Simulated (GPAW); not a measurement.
# MnS (Rambergite): which magnetic order is lowest

Does MnS (Rambergite) prefer parallel or opposed moments, or none?

Program: GPAW 26.7.0. Level of theory: PBE with U = 4 eV on Mn d; plane waves with GPAW's PAW setups, scalar-relativistic. Results are calculated unless marked as measured.

The database entry behind the starting cell differs from later determinations by our own check (about 0.3 % short against later determinations), so it need not match the best structure at ambient conditions.

## (1) Set-up

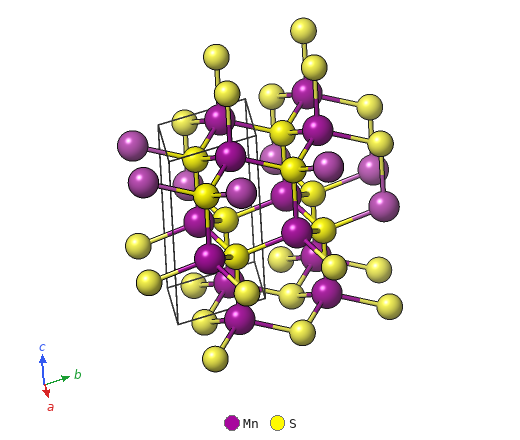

The cell as given, slightly off an axis (manganese purple, sulfur yellow). 2×2×1 cells are drawn. Some periodic images of atoms are drawn too.

## (2) Run 1 (ferro ++)

Parallel moments need no larger cell; this start tests for a ferromagnetic state only. A Hubbard term is added for the open shell, at a value in common use.

order1.py

```python
import json
import numpy as np
from ase import Atoms
from ase.parallel import paropen, parprint
from gpaw import GPAW

atoms = Atoms(['Mn', 'Mn', 'S', 'S'],
    cell=[[3.976, 0.0, 0.0],
         [-1.988, 3.44331701, 0.0],
         [0.0, 0.0, 6.432]],
    scaled_positions=[[0.33333333, 0.66666667, 0.0],
         [0.66666667, 0.33333333, 0.5],
         [0.33333333, 0.66666667, 0.385],
         [0.66666667, 0.33333333, 0.885]],
    pbc=True,
    magmoms=[4.5, 4.5, 0.0, 0.0])
atoms.calc = GPAW(mode={'name': 'pw', 'ecut': 550},
    xc='PBE',
    kpts={'size': (8, 8, 4), 'gamma': True},
    occupations={'name': 'fermi-dirac', 'width': 0.05},
    convergence={'density': 1e-05, 'energy': 1e-05},
    maxiter=200,
    setups={'Mn': ':d,4.0'},
    symmetry={'tolerance': 1e-4},
    txt='order1.txt')
e = atoms.get_potential_energy(force_consistent=True)
res = {'free_energy': e, 'energy_sigma0': atoms.get_potential_energy(), 'fermi_energy': atoms.calc.get_fermi_level()}
res['moments'] = atoms.get_magnetic_moments().tolist()
res['total'] = atoms.get_magnetic_moment()
parprint('site moments (muB):', np.round(res['moments'], 3))
parprint(f"total moment: {res['total']:.3f} muB")
parprint(f'free energy: {e:.6f} eV')
atoms.calc.write('order1.gpw')
with paropen('results.json', 'w') as f:
    json.dump(res, f)
```

Command:

```sh
> OMP_NUM_THREADS=1 mpirun -n 4 gpaw python order1.py > order1.log
```

What it wrote:

```text
site moments (muB): [4.491 4.491 0.034 0.034]
total moment: 10.000 muB
free energy: -28.487883 eV

--- order1.txt ---
Input parameters:
  mode=PW(ecut=550),
  convergence={'density': 1e-05, 'energy': 1e-05},
  kpts=MonkhorstPack(size=(8, 8, 4), gamma=True),
  maxiter=200,
  occupations=Occupations(name='fermi-dirac', width=0.05),
  setups={'Mn': ':d,4.0'},
  symmetry=Symmetry(tolerance=0.0001),
  xc=XC(name='PBE')

Diagonalizing LCAO Hamiltonian
Converting LCAO to pw mode

            S

            Mn
        S

        Mn

Atoms  # Å, Bohr magnetons
|   | symbol |         x |        y |        z |    initial magnetic moments |
|---|--------|-----------|----------|----------|-----------------------------|
| 0 |     Mn | -0.000000 | 2.295545 | 0.000000 | ( 0.0000,  0.0000,  4.5000) |
| 1 |     Mn |  1.988000 | 1.147772 | 3.216000 | ( 0.0000,  0.0000,  4.5000) |
| 2 |      S | -0.000000 | 2.295545 | 2.476320 | ( 0.0000,  0.0000,  0.0000) |
| 3 |      S |  1.988000 | 1.147772 | 5.692320 | ( 0.0000,  0.0000,  0.0000) |

Unit cell  # Å
| periodic |         x |        y |        z |  lengths |     angles |
|----------|-----------|----------|----------|----------|------------|
|      yes |  3.976000 | 0.000000 | 0.000000 | 3.976000 |  90.000000 |
|      yes | -1.988000 | 3.443317 | 0.000000 | 3.976000 |  90.000000 |
|      yes |  0.000000 | 0.000000 | 6.432000 | 6.432000 | 120.000000 |

Number of symmetries: 6

BZ-sampling:
  Number of BZ points: 256
  Number of IBZ points: 35

  Monkhorst-Pack size: [8, 8, 4]
  Monkhorst-Pack shift: [0.0625, 0.0625, 0.125]

K-points  # in reciprocal-cell coordinates
|     |                                coordinates |     weight |
|-----|--------------------------------------------|------------|
|   0 | (  0.00000000,   0.00000000,   0.00000000) | 0.00390625 |
|   1 | (  0.00000000,   0.00000000,   0.25000000) | 0.00781250 |
|   2 | (  0.00000000,   0.00000000,   0.50000000) | 0.00390625 |
|   3 | (  0.12500000,   0.00000000,  -0.25000000) | 0.02343750 |
|   4 | (  0.12500000,   0.00000000,   0.00000000) | 0.02343750 |
|   5 | (  0.12500000,   0.00000000,   0.25000000) | 0.02343750 |
|   6 | (  0.12500000,   0.00000000,   0.50000000) | 0.02343750 |
|   7 | (  0.25000000,  -0.12500000,   0.00000000) | 0.02343750 |
|   8 | (  0.25000000,  -0.12500000,   0.25000000) | 0.04687500 |
|   9 | (  0.25000000,  -0.12500000,   0.50000000) | 0.02343750 |
| ... |                                            |            |
|  34 | (  0.50000000,   0.50000000,   0.50000000) | 0.01171875 |

Plane wave coefficients: 2607
Cutoff: 550.0 eV

Spin-components: 2 (collinear spins)
Bands:           34
Projectors:      22
Spin-degeneracy: 1
Datatype:        complex128

Parallelization:
  kpt:    4
  domain: 1
  band:   1

Density:
  Valence electrons: 42.0
  Components: 2
  Grid points: [24 24 35]
  Charge: 0.0  # |e|

Potential:
  Grid points: [24 24 35]

species:
  Mn:
    name:    Manganese
    Z:       25.0
    valence: 15
    core:    10
    charge:  0.0  # [|e|]
    Hubbard: {U: 4.0,  # eV
              l: 2,
              scale: True}
    compensation charges:
      type: gauss
      rc: 0.38  # [Å]
      lmax: 2
    cutoffs:
      filter: 2.14  # [Å]
      core: 0.86  # [Å]
    projectors
    | kind |    occ | energy [eV] | rcut [Å] |
    |------|--------|-------------|----------|
    |   3s |  2.000 |     -85.859 |    1.275 |
    |   4s |  2.000 |      -5.106 |    1.275 |
    |   3p |  6.000 |     -54.597 |    1.281 |
    |   4p |  0.000 |      -1.371 |    1.281 |
    |   3d |  5.000 |      -6.771 |    1.138 |
    |    d |        |      20.441 |    1.138 |

    Using partial waves for Mn as LCAO basis

  S:
    name:    Sulfur
    Z:       16.0
    valence: 6
    core:    10
    charge:  0.0  # [|e|]
    compensation charges:
      type: gauss
      rc: 0.24  # [Å]
      lmax: 2
    cutoffs:
      filter: 1.77  # [Å]
      core: 1.66  # [Å]
    projectors
    | kind |    occ | energy [eV] | rcut [Å] |
    |------|--------|-------------|----------|
    |   3s |  2.000 |     -17.254 |    0.974 |
    |   3p |  4.000 |      -7.008 |    0.979 |
    |    s |        |       9.957 |    0.974 |
    |    p |        |      20.203 |    0.979 |
    |    d |        |       0.000 |    0.900 |

    Using partial waves for S as LCAO basis

Reference energy: -84743.415941  # eV

eigensolver:
  PPCG
  Converge bands: occupied
  niter=2

density mixing:
  MSR1-Mixer
  Pratt-step length: 0.05
  Maximum mixing coefficient: 0.75
  Old densities: 10
  SVD Regularization: 0.005
  Good broyden scale: 1.0
  Trust region scale: 1.0
  Backstep threshold: 4.0
  History deletion threshold: 6.0
  Fourier metric: weight=20.0, sigma=0.015

occupation numbers:
  Fermi-Dirac:
    width: 0.0500  # eV

poisson solver:
  ecut: 4400.0  # eV

xc functional:
  name: PBE with 2 nearest neighbor stencil

convergence criteria:
- Maximum integral of absolute [dens]ity change: 1e-05 electrons / valence electron
- Maximum [total energy] change in last 3 cyles: 1e-05 eV / valence electron
- Maximum integral of absolute [eigenst]ate change: 4e-08 eV^2 / valence electron
maximum number of iterations: 200

SCF iterations
|iter     |      energy | eigst |  dens |  magmom |
|---------|-------------|-------|-------|---------|
|iter:   1|       0s |  -28.863310 | +0.14 |       |  +9.0087|
|iter:   2|       2s |  -28.771382 | -1.83 | -1.02 |  +9.0582|
|iter:   3|       5s |  -28.442959 | -1.73 | -1.05 |  +9.7199|
|iter:   4|       7s |  -28.478967 | -2.64 | -1.72 |  +9.8932|
|iter:   5|      10s |  -28.486425 | -3.58 | -2.03 |  +9.9667|
|iter:   6|      12s |  -28.487770 | -3.96 | -2.44 | +10.0021|
|iter:   7|      14s |  -28.487876 | -4.98 | -3.03 | +10.0012|
|iter:   8|      17s |  -28.487882c| -6.21 | -3.67 | +10.0003|
|iter:   9|      19s |  -28.487883c| -7.29 | -4.08 | +10.0002|
|iter:  10|      22s |  -28.487883c| -7.61c| -4.32 | +10.0000|
|iter:  11|      23s |  -28.487883c| -8.58c| -5.16c| +10.0000|

Converged in 11 steps
Energy contributions relative to reference atoms: (reference = -84743.415941)

Energy contributions:
  Kinetic:          59.202249
  Coulomb:         -50.642807
  Zero:              0.262134
  External:          0.000000
  Xc:              -37.309459
  Entropy:          -0.000000
  Spinorbit:         0.000000
  ----------------------------
  Free energy:     -28.487883
  Extrapolated:    -28.487883

dipole moment: (0.000003, -0.000001, -10.106334)  # |e|*Ang

Total magnetic moment: (0.000000, 0.000000, 9.999988)

Local magnetic moments
|        x |        y |        z |
|----------|----------|----------|
| 0.000000 | 0.000000 | 4.490924 |  # Mn   0
| 0.000000 | 0.000000 | 4.490924 |  # Mn   1
| 0.000000 | 0.000000 | 0.034355 |  # S    2
| 0.000000 | 0.000000 | 0.034356 |  # S    3

Fermi level: 5.254
Eigenvalues  # (at kpt = [0.000, 0.000, 0.000])
| band index |      eig [eV] | occ [0-1] |      eig [eV] | occ [0-1] |
|------------|---------------|-----------|---------------|-----------|
|          0 |       -76.879 |     1.000 |       -71.857 |     1.000 |
|        ... |               |           |               |           |
|         13 |        -1.154 |     1.000 |         1.941 |     1.000 |
|         14 |        -1.154 |     1.000 |         1.941 |     1.000 |
|         15 |        -0.809 |     1.000 |         2.136 |     1.000 |
|         16 |        -0.295 |     1.000 |         6.882 |     0.000 |
|         17 |        -0.295 |     1.000 |         7.251 |     0.000 |
|         18 |        -0.111 |     1.000 |         7.251 |     0.000 |
|         19 |        -0.111 |     1.000 |         7.411 |     0.000 |
|         20 |         0.222 |     1.000 |         8.010 |     0.000 |
|         21 |         3.616 |     1.000 |         8.011 |     0.000 |
|         22 |         3.616 |     1.000 |         8.882 |     0.000 |
|         23 |         4.362 |     1.000 |         8.882 |     0.000 |
|         24 |         4.517 |     1.000 |         9.208 |     0.000 |
|         25 |         4.517 |     1.000 |         9.311 |     0.000 |
|         26 |         5.946 |     0.000 |         9.936 |     0.000 |
|         27 |         7.463 |     0.000 |         9.936 |     0.000 |
|         28 |        10.551 |     0.000 |        11.709 |     0.000 |
|        ... |               |           |               |           |
|         33 |        12.094 |     0.000 |        12.986 |     0.000 |

Gap: 1.429 eV
Transition (v -> c):
  (s=0, k=0, n=25, [0.00, 0.00, 0.00]) -> (s=0, k=0, n=26, [0.00, 0.00, 0.00])
No difference between direct/indirect transitions
```

Elapsed: 29 s, on 4 MPI ranks of Arm Neoverse V2, shared host; peak memory 0.93 GiB; 1.9 min of CPU time.

Spin moment in the augmentation sphere by atom:

```csv
atom,spin moment in the augmentation sphere (μB)
Mn1,4.49
Mn2,4.49
S3,0.03
S4,0.03
```

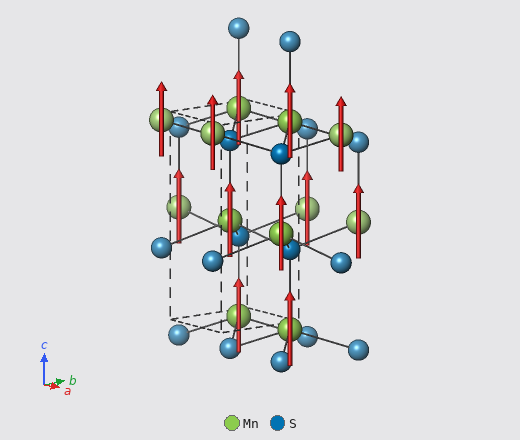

Spin moment in the augmentation sphere as arrows, the longest 4.49 μB. Up and down stand for the sign. Arrows give size and sign along the axis of quantisation, drawn up and down the page. 2×1×1 cells are drawn. Some periodic images of atoms are drawn too.

Numbers from this step:

```yaml
magnetization: 10.000 μB
final_state: ferromagnetic
```

After 11 cycles the largest moment stands at 4.49 μB.

## (3) Start 2: antiferro +-

Another pattern of signs weighs the neighbour shells otherwise.

order2.py is the script of step 2 with these lines changed:

```diff
@@ -15,3 +15,3 @@
     pbc=True,
-    magmoms=[4.5, 4.5, 0.0, 0.0])
+    magmoms=[4.5, -4.5, 0.0, 0.0])
 atoms.calc = GPAW(mode={'name': 'pw', 'ecut': 550},
@@ -24,3 +24,3 @@
     symmetry={'tolerance': 1e-4},
-    txt='order1.txt')
+    txt='order2.txt')
 e = atoms.get_potential_energy(force_consistent=True)
@@ -32,3 +32,3 @@
 parprint(f'free energy: {e:.6f} eV')
-atoms.calc.write('order1.gpw')
+atoms.calc.write('order2.gpw')
 with paropen('results.json', 'w') as f:
```

Command:

```sh
> OMP_NUM_THREADS=1 mpirun -n 4 gpaw python order2.py > order2.log
```

What it wrote:

```text
site moments (muB): [ 4.441 -4.441 -0.01   0.01 ]
total moment: 0.000 muB
free energy: -28.602926 eV

--- order2.txt ---
Input parameters:
  mode=PW(ecut=550),
  convergence={'density': 1e-05, 'energy': 1e-05},
  kpts=MonkhorstPack(size=(8, 8, 4), gamma=True),
  maxiter=200,
  occupations=Occupations(name='fermi-dirac', width=0.05),
  setups={'Mn': ':d,4.0'},
  symmetry=Symmetry(tolerance=0.0001),
  xc=XC(name='PBE')

Diagonalizing LCAO Hamiltonian
Converting LCAO to pw mode

            S

            Mn
        S

        Mn

Atoms  # Å, Bohr magnetons
|   | symbol |         x |        y |        z |    initial magnetic moments |
|---|--------|-----------|----------|----------|-----------------------------|
| 0 |     Mn | -0.000000 | 2.295545 | 0.000000 | ( 0.0000,  0.0000,  4.5000) |
| 1 |     Mn |  1.988000 | 1.147772 | 3.216000 | ( 0.0000,  0.0000, -4.5000) |
| 2 |      S | -0.000000 | 2.295545 | 2.476320 | ( 0.0000,  0.0000,  0.0000) |
| 3 |      S |  1.988000 | 1.147772 | 5.692320 | ( 0.0000,  0.0000,  0.0000) |

Unit cell  # Å
| periodic |         x |        y |        z |  lengths |     angles |
|----------|-----------|----------|----------|----------|------------|
|      yes |  3.976000 | 0.000000 | 0.000000 | 3.976000 |  90.000000 |
|      yes | -1.988000 | 3.443317 | 0.000000 | 3.976000 |  90.000000 |
|      yes |  0.000000 | 0.000000 | 6.432000 | 6.432000 | 120.000000 |

Number of symmetries: 6

BZ-sampling:
  Number of BZ points: 256
  Number of IBZ points: 35

  Monkhorst-Pack size: [8, 8, 4]
  Monkhorst-Pack shift: [0.0625, 0.0625, 0.125]

Plane wave coefficients: 2607
Cutoff: 550.0 eV

Spin-components: 2 (collinear spins)
Bands:           30
Projectors:      22
Spin-degeneracy: 1
Datatype:        complex128

Parallelization:
  kpt:    4
  domain: 1
  band:   1

Density:
  Valence electrons: 42.0
  Components: 2
  Grid points: [24 24 35]
  Charge: 0.0  # |e|

Potential:
  Grid points: [24 24 35]

[... setups left out ...]
Reference energy: -84743.415941  # eV

eigensolver:
  PPCG
  Converge bands: occupied
  niter=2

density mixing:
  MSR1-Mixer
  Pratt-step length: 0.05
  Maximum mixing coefficient: 0.75
  Old densities: 10
  SVD Regularization: 0.005
  Good broyden scale: 1.0
  Trust region scale: 1.0
  Backstep threshold: 4.0
  History deletion threshold: 6.0
  Fourier metric: weight=20.0, sigma=0.015

occupation numbers:
  Fermi-Dirac:
    width: 0.0500  # eV

poisson solver:
  ecut: 4400.0  # eV

xc functional:
  name: PBE with 2 nearest neighbor stencil

convergence criteria:
- Maximum integral of absolute [dens]ity change: 1e-05 electrons / valence electron
- Maximum [total energy] change in last 3 cyles: 1e-05 eV / valence electron
- Maximum integral of absolute [eigenst]ate change: 4e-08 eV^2 / valence electron
maximum number of iterations: 200

SCF iterations
|iter     |      energy | eigst |  dens |  magmom |
|---------|-------------|-------|-------|---------|
|iter:   1|       0s |  -28.973945 | +0.19 |       |  +0.0000|
|iter:   2|       2s |  -28.886817 | -1.50 | -1.01 |  +0.0000|
|iter:   3|       4s |  -28.558398 | -1.53 | -1.05 |  +0.0000|
|iter:   4|       7s |  -28.594855 | -2.48 | -1.69 |  +0.0000|
|iter:   5|       9s |  -28.601750 | -3.29 | -2.02 |  +0.0000|
|iter:   6|      11s |  -28.602800 | -3.87 | -2.43 |  -0.0000|
|iter:   7|      13s |  -28.602919 | -4.77 | -3.02 |  -0.0000|
|iter:   8|      15s |  -28.602924c| -6.00 | -3.73 |  -0.0000|
|iter:   9|      17s |  -28.602926c| -6.82 | -4.13 |  +0.0000|
|iter:  10|      19s |  -28.602926c| -8.02c| -4.79 |  +0.0000|
|iter:  11|      20s |  -28.602926c| -8.69c| -5.31c|  +0.0000|

Converged in 11 steps
Energy contributions relative to reference atoms: (reference = -84743.415941)

Energy contributions:
  Kinetic:          56.857819
  Coulomb:         -48.840280
  Zero:              0.268991
  External:          0.000000
  Xc:              -36.889456
  Entropy:          -0.000000
  Spinorbit:         0.000000
  ----------------------------
  Free energy:     -28.602926
  Extrapolated:    -28.602926

dipole moment: (-0.000001, 0.000002, -10.092972)  # |e|*Ang

Total magnetic moment: (0.000000, 0.000000, 0.000000)

Local magnetic moments
|        x |        y |         z |
|----------|----------|-----------|
| 0.000000 | 0.000000 |  4.441400 |  # Mn   0
| 0.000000 | 0.000000 | -4.441400 |  # Mn   1
| 0.000000 | 0.000000 | -0.009674 |  # S    2
| 0.000000 | 0.000000 |  0.009675 |  # S    3

Fermi level: 5.016
Eigenvalues  # (at kpt = [0.000, 0.000, 0.000])
| band index |      eig [eV] | occ [0-1] |      eig [eV] | occ [0-1] |
|------------|---------------|-----------|---------------|-----------|
|          0 |       -76.848 |     1.000 |       -76.848 |     1.000 |
|        ... |               |           |               |           |
|         13 |        -0.374 |     1.000 |        -0.374 |     1.000 |
|         14 |        -0.210 |     1.000 |        -0.210 |     1.000 |
|         15 |        -0.210 |     1.000 |        -0.210 |     1.000 |
|         16 |         1.886 |     1.000 |         1.886 |     1.000 |
|         17 |         1.886 |     1.000 |         1.886 |     1.000 |
|         18 |         3.288 |     1.000 |         3.288 |     1.000 |
|         19 |         3.999 |     1.000 |         3.999 |     1.000 |
|         20 |         3.999 |     1.000 |         3.999 |     1.000 |
|         21 |         6.293 |     0.000 |         6.293 |     0.000 |
|         22 |         7.684 |     0.000 |         7.684 |     0.000 |
|         23 |         7.684 |     0.000 |         7.684 |     0.000 |
|         24 |         7.774 |     0.000 |         7.774 |     0.000 |
|         25 |         9.084 |     0.000 |         9.084 |     0.000 |
|         26 |         9.318 |     0.000 |         9.318 |     0.000 |
|         27 |         9.319 |     0.000 |         9.319 |     0.000 |
|         28 |        10.905 |     0.000 |        10.905 |     0.000 |
|         29 |        11.498 |     0.000 |        11.499 |     0.000 |

Gap: 2.295 eV
Transition (v -> c):
  (s=0, k=0, n=20, [0.00, 0.00, 0.00]) -> (s=1, k=0, n=21, [0.00, 0.00, 0.00])
No difference between direct/indirect transitions
```

Elapsed: 25 s, on 4 MPI ranks; peak memory 0.91 GiB.

Spin moment in the augmentation sphere by atom:

```csv
atom,spin moment in the augmentation sphere (μB)
Mn1,4.44
Mn2,-4.44
S3,-0.01
S4,0.01
```

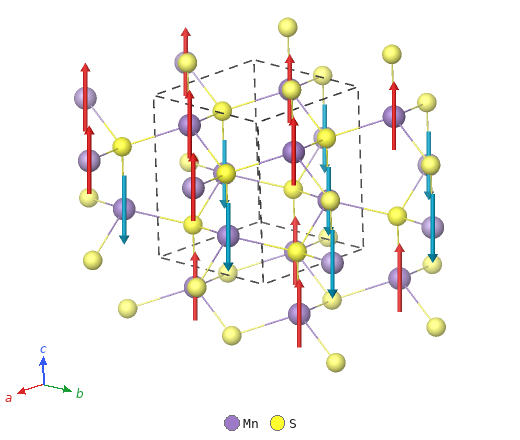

Spin moment in the augmentation sphere as arrows, the longest 4.44 μB. Up and down stand for the sign. Arrows give size and sign along the axis of quantisation, drawn up and down the page. The two directions have two colours. 2×2×1 cells are drawn. Some periodic images of atoms are drawn too.

Numbers from this step:

```
magnetization : 0 μB
final state   : antiferromagnetic
```

It lies 57.5 meV a seeded atom under the first start, and its largest moment is 4.44 μB against 4.49 μB.

(Part 1 of 2 ends here.)

[Logs and program files are shortened in this print: banners, set-up blocks, solver, clock and traceback lines can be left out without a mark of their own.]

[Logs are printed without paths, hosts, clocks, repeated set-up lines and the standing remarks that a program may print on its own settings, such as how far it seeks lower states.]

[Hosts, paths, dates, database ids (printed as entryN), source tags and the programs' standing remarks are cut or masked in the printed files.]

[Where a cell is said to come from a database of computed structures, the database is the Materials Project.]
